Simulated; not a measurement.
# Effective band structure of YIr₂Si₂

YIr₂Si₂ in the tetragonal space group P4/nmm, a = 4.072 Å and c = 9.720 Å. The primitive cell is twice as large as that of a simpler lattice with five atoms a cell, if the elements that take turns on its sites are counted as one. Each dot is a state; its area is the share of a small-cell state that it holds at that k. Computed with LDA (a plane-wave cutoff of 420 eV and 8 × 8 × 4 k-points). Zero is the Fermi level. Labels are those of the small cell's zone, taken as ideal.

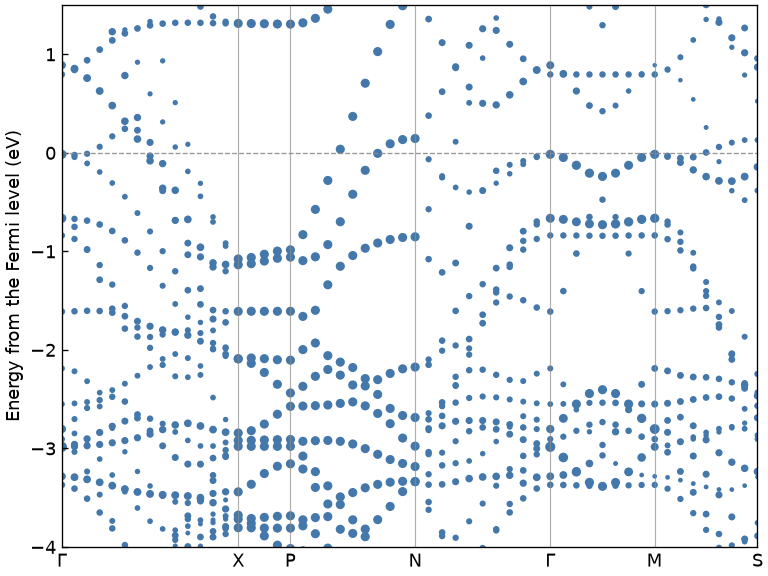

Levels that hold at least 0.8 of a state, those at one energy counted together, carry 41 % of the filled weight down to −4.0 eV, fragments under one half 24 %. Parts of the simple lattice's bands survive, others are split by the order. Deeper bands aren't counted, and may be mixed less or more.

The run has no spin–orbit coupling, which matters for Ir.

Measured cost: 20 s on 4 threads of Intel Xeon Gold 6455B (Sapphire Rapids), shared host (SCF, states at listed k-points, bands and DOS, LDA, YSi2Ir2, 10 atoms, k-mesh 8×8×4, cutoff 420 eV, dense mesh 12×12×6).
